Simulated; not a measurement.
# BN: does the functional matter for S of electrons?

BN in the hexagonal space group P6₃mc, with a = 2.555 Å and c = 4.225 Å. The same cell, computed in the unnamed code with PBE and r²SCAN; rigid bands, constant relaxation time.

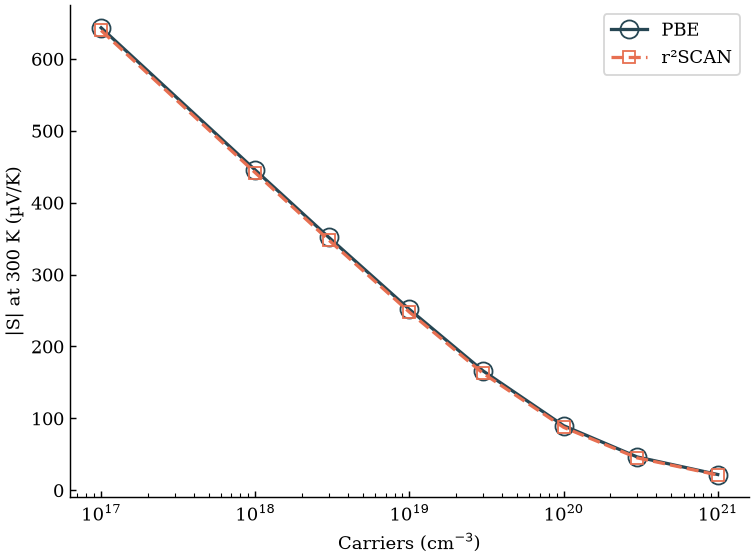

| functional | gap (eV) | |S| at 10²⁰ cm⁻³ (µV/K) |
| --- | --- | --- |
| PBE | 5.23 | 90 |
| r²SCAN | 5.77 | 88 |

The gap ranges from 5.23 to 5.77 eV, but |S| of electrons at 10²⁰ cm⁻³ differs by only 2 µV/K: with one kind of carrier S depends on the shape of its own band edge, not on the gap. BN usually takes another structure.

Measured cost of this study's runs, whether or not they are used above (unnamed code, BN, 4 atoms), all on 2 threads of Arm Neoverse V2, shared host:

| run | level | k-mesh | cutoff | dense mesh | runs | wall time |
| --- | --- | --- | --- | --- | --- | --- |
| SCF | PBE | 9×9×4 | 420 eV | – | 1 | 5 s |
| cell relaxation | PBE | 12×12×6 | 420 eV | – | 2 | 3.5 to 4.8 s each |
| SCF | PBE | 12×12×6 | 420 eV | – | 1 | 1.2 s |
| SCF, dense-mesh levels and bands, from a saved state | PBE | 12×12×6 | 420 eV | 24×24×12 | 1 | 6.4 s |
| SCF and states at listed k-points, from a saved state | PBE | 12×12×6 | 420 eV | – | 1 | 2.8 s |
| SCF | r2SCAN | 12×12×6 | 500 eV | – | 2 | 2.5 to 2.9 s each |
| SCF, dense-mesh levels and bands, from a saved state | r2SCAN | 12×12×6 | 500 eV | 24×24×12 | 1 | 12 s |
| SCF and states at listed k-points, from a saved state | r2SCAN | 12×12×6 | 500 eV | – | 1 | 4.9 s |
